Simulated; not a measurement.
**Geometry relaxation, with input and output: LuNi2B2C (part 1 of 2)**

System: LuNi2B2C (I4/mmm, 6 atoms in the cell).
Method: DFT r2SCAN, scalar-relativistic, plane waves, PAW, no spin polarisation.

The structure derives from a Materials Project entry. Figures and captions count atoms from 1; the log counts them from 0 in places.

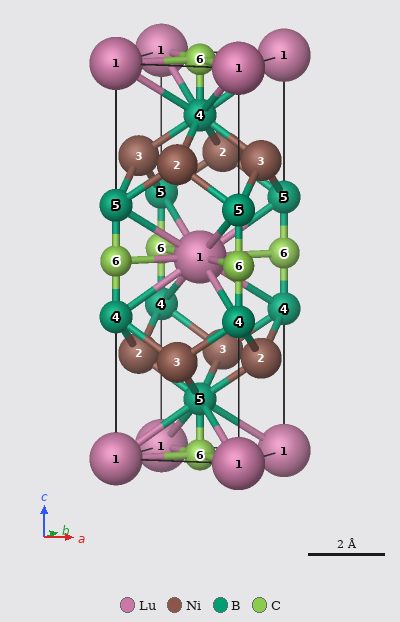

*The input geometry (ball-and-stick view of the cell 2 times as large as that of the calculation, set on its symmetry axes, seen slightly off an axis; atoms are numbered from 1 in the order of the input).*

## Summary

- outcome: converged
- space group (tolerance 0.01 Å): I4/mmm (139)
- electrons treated: 71
- free energy: −27002.3837 eV
- Fermi energy: 16.257 eV
- gap on the k-point mesh: none (metallic)
- pressure: −2.93 GPa
- final volume: 63.35 Å³
- field gradient V_zz (10²¹ V/m²): Lu 15.03, Ni 2.13, Ni 2.13, B −1.38, B −1.38, C −1.92
- largest force (length of the vector) at the end: 0.001 eV/Å
- final cell: a = 5.815 Å, b = 5.815 Å, c = 5.815 Å, α = 145.32°, β = 145.32°, γ = 49.86°
- hardware: 2 threads of Arm Neoverse V1, 24 GiB of memory available, shared host
- wall time: 4.7 min (CPU time 9.4 min)
- peak memory: 1.6 GiB

## Remarks

Warnings of the run: the field gradients leave out spin–orbit coupling; the SCF threshold is looser than advised for the printed stress. The run has no spin polarisation, so a magnetic state may lie lower.

## Input
```yaml
crystal:
  lattice:
    - [-1.733008, 1.733008, 5.27319]
    - [1.733008, -1.733008, 5.27319]
    - [1.733008, 1.733008, -5.27319]
  atoms:
    - { symbol: Lu, position: [0.0, 0.0, 0.0] }
    - { symbol: Ni, position: [0.75, 0.25, 0.5] }
    - { symbol: Ni, position: [0.25, 0.75, 0.5] }
    - { symbol: B, position: [0.3589839151, 0.3589839151, 0.0] }
    - { symbol: B, position: [0.6410160849, 0.6410160849, 0.0] }
    - { symbol: C, position: [0.5, 0.5, 0.0] }
basis:
  ecutwfc: 500
  ecutrho_ratio: 4
kpoints:
  mp_grid: { grid: [16, 16, 16] }
hamiltonian:
  xc: r2scan
scf:
  occupations: { method: gaussian, width: 0.05 }
output:
  forces: true
  stress: true
  eigenvalues: true
  populations: true
  efg:
    contact_densities: true
    quadrupole_moments_barn: { Lu: 3.49, B: 0.04059, Ni: 0.162 }
relax:
  f_tol: 0.01
  max_steps: 40
```

Run as:
```bash
dft run input.yaml --threads 2 --pin off --max-ram 5120MiB --backend cpu --events-out ev --progress --plain --runs-dir out
```

## Output
```
Warning: output.stress: scf.convergence.dr2_threshold = 1e-7 eV (the SCF's general default) is looser than the 6e-10 eV advised for a printed stress (1e-10 eV for each atom of the cell: 6). What an SCF threshold leaves in a stress goes as its square root, and in the free energy as the threshold itself, and one threshold admits the most on a small cell: of the crystals measured, under no hybrid functional and no lock of the moments, on runs that ended without the residual-converged pass, on stresses that held no estimate of that error, the worst erred by over 100 MPa in a component at 1e-7 eV an atom and by under 5 at 1e-10. Every solve of this run answers to scf.convergence.dr2_threshold, and the tensor of one is reported: a single SCF on the reported geometry and on this run's grids (its basis.xc_grid and basis.ecutrho_ratio typed), with scf.convergence.dr2_threshold at 6e-10 eV or tighter, prints it and tightens no other solve. Else set scf.convergence.dr2_threshold to 6e-10 eV or tighter. The threshold is an SCF's pass mark: one that does not reach it within its budget of iterations ends unconverged, or closes short of it on a stop that the run arms, and scf.convergence.dr2_threshold's page says what that costs each kind of run
basis.fft_grid_basis auto: the FFT boxes are laid along the combinations [[1, 0, 1], [0, 1, 1], [0, 0, 1]] of the cell's own vectors, 3.466, 3.466 and 5.815 Å long. The dense box has 27×27×45 points. Along the cell's own vectors, as sized, it would have 45×45×45, 2.78 times as many. Of the 16 symmetry operations that the crystal satisfies within crystal.symmetry.tolerance (time reversal apart; of a slab, those that keep its plane) the dense box along the cell's own vectors carries 16, and the one as laid loses 12 of those. basis.fft_grid_basis: typed keeps the cell's own vectors: state it where this run's energies or levels are differenced outside the engine with another run's, or held beside a run that keeps those vectors.
Lu: projections on atomic orbitals take those of the free atom [Kr 4d10] 4f14 5s2 5p6 5d1 6s2, of charge +0.00 (hamiltonian.pseudopotentials.projection_atoms); the dataset's partial waves leave at most 5.1e-5 of an orbital's norm unspanned inside its sphere
Lu: output.efg is read without spin–orbit coupling, which moves field gradients at and beside such atoms by some per cent and up to a factor of two; PAW files take it under magnetization.noncollinear and magnetization.spin_orbit
Engine: dft, aarch64-unknown-linux-gnu
Pseudopotentials: kind: paw
Pseudopotential: Lu, paw, valence charge 25, recommended cutoff 500 eV (meta_gga), Lu.paw
Pseudopotential: Ni, paw, valence charge 18, recommended cutoff 500 eV (meta_gga), Ni.paw
Pseudopotential: B, paw, valence charge 3, recommended cutoff 500 eV (meta_gga), B.paw
Pseudopotential: C, paw, valence charge 4, recommended cutoff 500 eV (meta_gga), C.paw
Functional definition: r2SCAN
  parameter k0 = 0.174
  parameter k1 = 0.065
  parameter a1 = 4.9479
  exchange = r2scan_x(k0 = k0, k1 = k1, a1 = a1)
  correlation = r2scan_c
Crystal: 6 atoms, lattice volume = 63.348 Å³
Basis set: ecut = 500 eV, 1599 PW (Γ), FFT grids on a1+a3, a2+a3, a3, exchange–correlation on 108×108×180 points (64 copies of the dense FFT grid, shifted against one another)
Bands: 43, of which v1, the nominal top of the filled ones, is band 36 counted from 1 (35 counted from 0)
Symmetry: 16 space group operations
Space group: I4/mmm (ITA 139), of the structure as read, at distance tolerance 4.0e-5 Å
k-points: 349 of 4096
Non-local potential: Lu, projectors of the file, l = 0: 3, l = 1: 2, l = 2: 2, l = 3: 3
Non-local potential: Ni, projectors of the file, l = 0: 3, l = 1: 2, l = 2: 3, l = 3: 1
Non-local potential: B, projectors of the file, l = 0: 2, l = 1: 2, l = 2: 1
Non-local potential: C, projectors of the file, l = 0: 2, l = 1: 2, l = 2: 1
PAW form: soft (Blöchl's): semilocal exchange-correlation on the pseudo side does not see the compensation charge
PAW frozen core: Lu, regenerated for the run's functional (the file was generated under x = pbe(κ = 0.804, μ = 0.2195149727645171), c = pbe(β = 0.06672455060314922))
PAW frozen core: Ni, regenerated for the run's functional (the file was generated under x = pbe(κ = 0.804, μ = 0.2195149727645171), c = pbe(β = 0.06672455060314922))
PAW frozen core: B, regenerated for the run's functional (the file was generated under x = pbe(κ = 0.804, μ = 0.2195149727645171), c = pbe(β = 0.06672455060314922))
PAW frozen core: C, regenerated for the run's functional (the file was generated under x = pbe(κ = 0.804, μ = 0.2195149727645171), c = pbe(β = 0.06672455060314922))
PAW one-centre angular grid: Lu, 974 points (default); XC on 160 Gauss nodes
PAW one-centre angular grid: Ni, 590 points (default); XC on 160 Gauss nodes
PAW one-centre angular grid: B, 302 points (default); XC on 160 Gauss nodes
PAW one-centre angular grid: C, 302 points (default); XC on 239 of its mesh's 2573 points in the sphere
Initial density: superposition of atomic densities (neutral atoms: chi_scale 0, normalization atom), corrected by the library's trained network
Initial wavefunctions: pseudopotential atomic-orbital guess
Functional: x = r2scan, c = r2scan; τ floored in thin density (d = 2e-4 eV/Å³)
SCF iter   1: F=—  HF=-27002.286252 eV  |F-HF|=—  |Δ(HF+E_count)|=         —  Δρ=3.26e-2  dr2=5.68e-1  dr2_τ=4.62e-1  ethr=1.77e-3  ⟨swp⟩=5.7  Hψ=67286  notcnv=0  defer=4
preconditioner: auto → Kerker (q_TF=auto, 2.781 Å⁻¹)  [metal: Δε(μ)=0.005 eV  Ē_g=11.271 eV  σ=0.050 eV  W_gap=0.06  n_scr=24 (ndim 8)  ℏωp=34.0 eV  f_vac=0.000  D(μ)=3.85/eV (n_scr^D=32)]
SCF iter   2: F=—  HF=-27002.453502 eV  |F-HF|=—  |Δ(HF+E_count)|=   1.67e-1  Δρ=3.35e-2  dr2=4.23e-1  dr2_τ=1.00e-2  ethr=8.00e-4  ⟨swp⟩=4.0  Hψ=36044  notcnv=0  defer=648
SCF iter   3: F=—  HF=-27002.387611 eV  |F-HF|=—  |Δ(HF+E_count)|=   6.59e-2  Δρ=9.80e-3  dr2=6.31e-2  dr2_τ=4.01e-4  ethr=5.96e-4  ⟨swp⟩=3.0  Hψ=25820  notcnv=0  defer=648
SCF iter   4: F=—  HF=-27002.384018 eV  |F-HF|=—  |Δ(HF+E_count)|=   3.59e-3  Δρ=3.06e-3  dr2=6.91e-3  dr2_τ=2.85e-4  ethr=8.89e-5  ⟨swp⟩=2.5  Hψ=30085  notcnv=0  defer=655
SCF iter   5: F=—  HF=-27002.382773 eV  |F-HF|=—  |Δ(HF+E_count)|=   1.25e-3  Δρ=2.74e-3  dr2=2.89e-3  dr2_τ=5.28e-5  ethr=9.74e-6  ⟨swp⟩=2.2  Hψ=25445  notcnv=0  defer=654
SCF iter   6: F=—  HF=-27002.383518 eV  |F-HF|=—  |Δ(HF+E_count)|=   7.45e-4  Δρ=1.81e-3  dr2=2.18e-3  dr2_τ=3.50e-5  ethr=4.07e-6  ⟨swp⟩=2.2  Hψ=28291  notcnv=0  defer=654
SCF iter   7: F=—  HF=-27002.383380 eV  |F-HF|=—  |Δ(HF+E_count)|=   1.38e-4  Δρ=1.29e-3  dr2=9.22e-4  dr2_τ=5.01e-6  ethr=3.08e-6  ⟨swp⟩=1.1  Hψ=14385  notcnv=0  defer=654
SCF iter   8: F=—  HF=-27002.383327 eV  |F-HF|=—  |Δ(HF+E_count)|=   5.22e-5  Δρ=6.38e-4  dr2=2.01e-4  dr2_τ=9.77e-7  ethr=1.30e-6  ⟨swp⟩=1.8  Hψ=17795  notcnv=0  defer=654
SCF iter   9: F=-27002.383303 eV  HF=-27002.383304 eV  |F-HF|=8.10e-7  |Δ(HF+E_count)|=   2.36e-5  Δρ=6.26e-5  dr2=1.68e-6  dr2_τ=5.73e-8  ethr=3.52e-9  ⟨swp⟩=12.6  Hψ=115421  notcnv=0
SCF 1 converged in 9 iterations: F = -27002.383303 eV  dr2 = 1.68e-6
  greatest PAW one-centre occupation: 1.001 electrons in one spin orbital (limit 2), on the Ni atom at site 2 (counted from 0), in its partial waves of l = 1
relax step   1: F+E_penalty+E_count = -27002.38330307 eV  Δ(F+E_penalty+E_count) = +0.000e0 eV  max|allowed force component| = 1.017e-1 eV/Å  Δτ_max = 0.0000 Å  (9 SCF iters, dr2 threshold 2.50e-6 eV, accepted)
Initial density: handed on by an earlier stage of this run
Initial wavefunctions: those handed on with the density
iter 1 solved again at ethr=8.44e-8 eV; its pass at ethr=3.10e-3 eV (dr2=5.99e-5 eV) is discarded
SCF iter   1: F=—  HF=-27002.383542 eV  |F-HF|=—  |Δ(HF+E_count)|=         —  Δρ=3.13e-4  dr2=5.71e-5  dr2_τ=1.43e-5  ethr=8.44e-8  ⟨swp⟩=2.0  Hψ=41645  notcnv=0  defer=1
preconditioner: auto → Kerker (q_TF=auto, 2.781 Å⁻¹)  [metal: Δε(μ)=0.004 eV  Ē_g=11.091 eV  σ=0.050 eV  W_gap=0.04  n_scr=24 (ndim 8)  ℏωp=34.0 eV  f_vac=0.000  D(μ)=3.70/eV (n_scr^D=32)]
SCF iter   2: F=—  HF=-27002.383536 eV  |F-HF|=—  |Δ(HF+E_count)|=   5.58e-6  Δρ=1.99e-4  dr2=1.64e-5  dr2_τ=4.64e-7  ethr=8.05e-8  ⟨swp⟩=2.0  Hψ=21877  notcnv=0  defer=1
SCF iter   3: F=—  HF=-27002.383536 eV  |F-HF|=—  |Δ(HF+E_count)|=   4.52e-7  Δρ=2.33e-4  dr2=2.59e-5  dr2_τ=1.60e-7  ethr=2.31e-8  ⟨swp⟩=2.0  Hψ=22545  notcnv=0  defer=1
SCF iter   4: F=—  HF=-27002.383533 eV  |F-HF|=—  |Δ(HF+E_count)|=   2.92e-6  Δρ=4.22e-5  dr2=8.96e-7  dr2_τ=9.74e-9  ethr=2.31e-8  ⟨swp⟩=2.0  Hψ=19308  notcnv=0  defer=1
SCF iter   5: F=-27002.383533 eV  HF=-27002.383533 eV  |F-HF|=1.28e-7  |Δ(HF+E_count)|=   5.36e-9  Δρ=8.80e-6  dr2=5.56e-8  dr2_τ=2.92e-9  ethr=9.11e-10  ⟨swp⟩=9.6  Hψ=79256  notcnv=0
SCF 2 converged in 5 iterations: F = -27002.383533 eV  dr2 = 5.56e-8
relax step   2: F+E_penalty+E_count = -27002.38353290 eV  Δ(F+E_penalty+E_count) = -2.298e-4 eV  max|allowed force component| = 6.066e-2 eV/Å  Δτ_max = 0.0014 Å  (5 SCF iters, dr2 threshold 6.47e-7 eV, accepted)
SCF iter   1: F=—  HF=-27002.383681 eV  |F-HF|=—  |Δ(HF+E_count)|=         —  Δρ=4.41e-4  dr2=1.18e-4  dr2_τ=3.05e-5  ethr=1.76e-6  ⟨swp⟩=2.0  Hψ=28594  notcnv=0  defer=3
preconditioner: auto → Kerker (q_TF=auto, 2.781 Å⁻¹)  [metal: Δε(μ)=0.003 eV  Ē_g=11.091 eV  σ=0.050 eV  W_gap=0.03  n_scr=24 (ndim 8)  ℏωp=34.0 eV  f_vac=0.000  D(μ)=3.72/eV (n_scr^D=32)]
SCF iter   2: F=—  HF=-27002.383667 eV  |F-HF|=—  |Δ(HF+E_count)|=   1.37e-5  Δρ=2.51e-4  dr2=2.85e-5  dr2_τ=9.85e-7  ethr=1.66e-7  ⟨swp⟩=1.8  Hψ=18710  notcnv=0  defer=3
SCF iter   3: F=—  HF=-27002.383670 eV  |F-HF|=—  |Δ(HF+E_count)|=   2.67e-6  Δρ=3.99e-4  dr2=7.19e-5  dr2_τ=4.89e-7  ethr=4.01e-8  ⟨swp⟩=2.2  Hψ=26973  notcnv=0  defer=7  recentre
SCF iter   4: F=—  HF=-27002.383660 eV  |F-HF|=—  |Δ(HF+E_count)|=   9.58e-6  Δρ=7.13e-5  dr2=2.64e-6  dr2_τ=3.02e-8  ethr=4.01e-8  ⟨swp⟩=2.3  Hψ=23643  notcnv=0  defer=3
SCF iter   5: F=—  HF=-27002.383660 eV  |F-HF|=—  |Δ(HF+E_count)|=   2.88e-8  Δρ=3.64e-5  dr2=6.96e-7  dr2_τ=4.43e-8  ethr=3.72e-9  ⟨swp⟩=2.3  Hψ=28374  notcnv=0  defer=3
SCF iter   6: F=-27002.383660 eV  HF=-27002.383660 eV  |F-HF|=1.03e-7  |Δ(HF+E_count)|=   1.74e-7  Δρ=1.70e-5  dr2=1.65e-7  dr2_τ=2.93e-9  ethr=3.24e-10  ⟨swp⟩=9.9  Hψ=80180  notcnv=0
SCF 3 converged in 6 iterations: F = -27002.383660 eV  dr2 = 1.65e-7
relax step   3: F+E_penalty+E_count = -27002.38366015 eV  Δ(F+E_penalty+E_count) = -1.273e-4 eV  max|allowed force component| = 4.469e-4 eV/Å  Δτ_max = 0.0021 Å  (6 SCF iters, dr2 threshold 2.30e-7 eV, accepted)
iter 1 solved again at ethr=2.33e-10 eV; its pass at ethr=3.10e-3 eV (dr2=1.65e-7 eV) is discarded
SCF iter   1: F=—  HF=-27002.383660 eV  |F-HF|=—  |Δ(HF+E_count)|=         —  Δρ=1.70e-5  dr2=1.65e-7  dr2_τ=2.93e-9  ethr=2.33e-10  ⟨swp⟩=1.0  Hψ=38390  notcnv=0
preconditioner: auto → Kerker (q_TF=auto, 2.781 Å⁻¹)  [metal: Δε(μ)=0.003 eV  Ē_g=11.090 eV  σ=0.050 eV  W_gap=0.03  n_scr=24 (ndim 8)  ℏωp=34.0 eV  f_vac=0.000  D(μ)=3.72/eV (n_scr^D=32)]
SCF iter   2: F=—  HF=-27002.383660 eV  |F-HF|=—  |Δ(HF+E_count)|=  9.24e-10  Δρ=1.43e-5  dr2=1.20e-7  dr2_τ=2.38e-9  ethr=2.32e-10  ⟨swp⟩=2.2  Hψ=24727  notcnv=0
SCF iter   3: F=-27002.383660 eV  HF=-27002.383660 eV  |F-HF|=1.05e-8  |Δ(HF+E_count)|=   1.07e-8  Δρ=9.30e-6  dr2=5.62e-8  dr2_τ=7.39e-10  ethr=1.41e-10  ⟨swp⟩=5.9  Hψ=68725  notcnv=0
SCF 4 converged in 3 iterations: F = -27002.383660 eV  dr2 = 5.62e-8
relax step   4: F+E_penalty+E_count = -27002.38366024 eV  Δ(F+E_penalty+E_count) = -8.264e-8 eV  max|allowed force component| = 5.217e-4 eV/Å  Δτ_max = 0.0000 Å  (3 SCF iters, accepted)
iter 1 solved again at ethr=7.92e-11 eV; its pass at ethr=3.10e-3 eV (dr2=5.62e-8 eV) is discarded
SCF iter   1: F=—  HF=-27002.383660 eV  |F-HF|=—  |Δ(HF+E_count)|=         —  Δρ=9.30e-6  dr2=5.62e-8  dr2_τ=7.39e-10  ethr=7.92e-11  ⟨swp⟩=1.0  Hψ=51608  notcnv=0
SCF iter   2: F=-27002.383660 eV  HF=-27002.383660 eV  |F-HF|=2.91e-8  |Δ(HF+E_count)|=   4.66e-9  Δρ=9.41e-6  dr2=5.12e-8  dr2_τ=4.92e-10  ethr=7.91e-11  ⟨swp⟩=5.7  Hψ=68580  notcnv=0
SCF 5 converged in 2 iterations: F = -27002.383660 eV  dr2 = 5.12e-8
```
